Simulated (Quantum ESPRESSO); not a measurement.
# Zone-centre vibrations of InAs

InAs, cubic, space group F4̄3m (No. 216), with a = 6.016 Å. The modes were computed with LDA in Quantum ESPRESSO (a plane-wave cutoff of 680 eV and 8 × 8 × 8 k-points), at the computed lattice constants. Each line is drawn with a width of 10 cm⁻¹, chosen for the plot; the lines are those of transverse modes, and the longitudinal ones of polar modes lie higher.

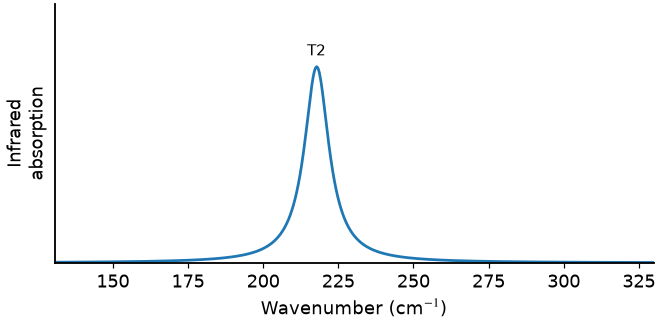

With two atoms in the primitive cell there are 3 optical modes. The two transverse ones lie at 217.8 cm⁻¹; the longitudinal one is lifted by its electric field.

Wall times in the study that this comes from, which may hold more runs than are used here (LDA, InAs, 2 atoms, k-mesh 8×8×8, cutoff 50 Ry), on shared hosts:

| program | run | hardware | wall time |
| --- | --- | --- | --- |
| Quantum ESPRESSO's pw.x | SCF | 4 MPI ranks of Intel Xeon 6975P-C (Granite Rapids) | 8.9 s |
| Quantum ESPRESSO's ph.x | phonons by linear response | 4 MPI ranks of Intel Xeon 6975P-C (Granite Rapids) | 2 min |
| Quantum ESPRESSO's dynmat.x | zone-centre modes, IR and Raman | 1 thread of Intel Xeon 6975P-C (Granite Rapids) | 0.64 s |

Each time is that of one step. Some steps read the files of earlier runs, which need not all be listed here.

[This study's Quantum ESPRESSO runs used version 7.5.]
